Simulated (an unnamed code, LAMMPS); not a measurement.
# Settings and their price: amorphous 59Ga2O3-41P2O5 (mol %) (128 atoms)

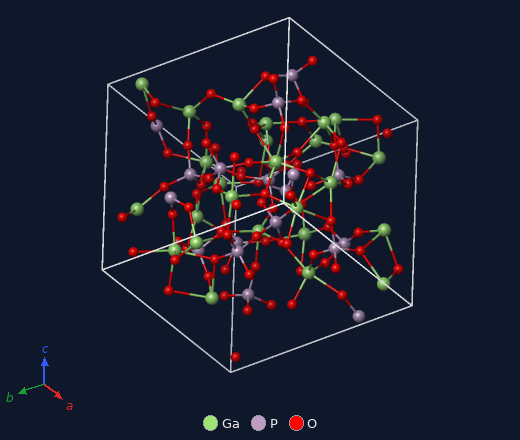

The cell (gallium green, phosphorus pink, oxygen red). Bonds to atoms that aren't drawn are left out. Some periodic images of atoms are drawn too.

Density of this cell: 4.10 g/cm³. The cell holds 128 atoms: 26 Ga, 18 P and 84 O. Cell: a = 11.458 Å, b = 11.458 Å, c = 11.458 Å, α = 90.0°, β = 90.0°, γ = 90.0°. 128 atoms (26 Fe, 18 P, 84 O) placed at random at 3.33 g/cm³, melted at 5000 K for 10 ps at fixed volume with the Morse and Coulomb pair potential with partial charges (Pedone, Malavasi, Menziani, Cormack and Segre, J. Phys. Chem. B 110, 11780 (2006)). Quenched from 5000 K to 300 K at 100 K/ps and fixed volume, held 10 ps at zero pressure, then minimised at fixed cell. Then Fe was replaced by Ga and the cell scaled by 1.005 (the potential has no terms for the new elements, so the cell is a start for a DFT relaxation).

Geometry: as in the input.

Reference run: Kohn-Sham DFT, PBE, PAW (set soft_2), plane waves (unnamed code), cutoff 420 eV, Γ point, fermi-dirac smearing of 0.025 eV.

```
r.m.s. force component                           : 1.042 eV/Å
pressure                                         : -0.1287 GPa
gap (highest filled to lowest empty level) : 1.589 eV
SCF cycles                                       : 10
time                                             : 51 s on 4 threads of Arm Neoverse V1, shared host
```

Q: Estimate how much each variant changes the results, and its time and memory.
- functional HSE06
- functional r2SCAN (500 eV)
- functional LDA
- functional PBEsol

Each row is set against the plane-wave reference (Kohn-Sham DFT, PBE, PAW (set soft_2), plane waves; r.m.s. force component 1.04 eV/Å). Times are for 4 threads of Arm Neoverse V1, shared host. The reference's time includes grids, which some other runs skip.

```tsv
run	Δ force, r.m.s. (meV/Å)	share of r.m.s. force (%)	Δ pressure (GPa)	Δ gap (eV)	cycles	time	host memory (GiB)
reference	-	-	-	-	10	51 s	2.6
functional HSE06	257	24.7	-7.36	1.77	22	15 min	6.9
functional r2SCAN (500 eV)	177	16.9	-7.15	0.574	11	1.8 min	5.0
functional LDA	180	17.3	-10.0	-0.0909	12	51 s	2.4
functional PBEsol	62.7	6.02	-4.74	-0.0443	11	49 s	2.6
```

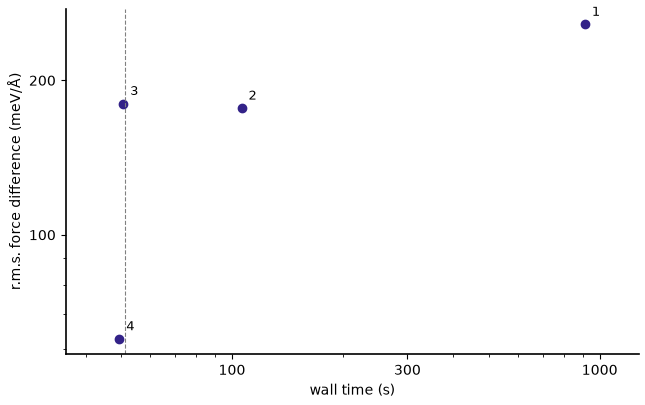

Force difference from the reference against wall time; the dashed line marks the reference's time. Points: 1 functional HSE06; 2 functional r2SCAN (500 eV); 3 functional LDA; 4 functional PBEsol.

Among the changes of functional, dispersion, potentials or spin set against this reference, functional HSE06 moves the forces most, by 257 meV/Å r.m.s. (25 %). The gap changes by +1.77 eV with HSE06. 

[Logs are printed without paths, hosts, clocks, repeated set-up lines and the standing remarks that a program may print on its own settings, such as how far it seeks lower states.]

[Hosts, paths, dates, database ids (printed as entryN), source tags and the programs' standing remarks are cut or masked in the printed files.]
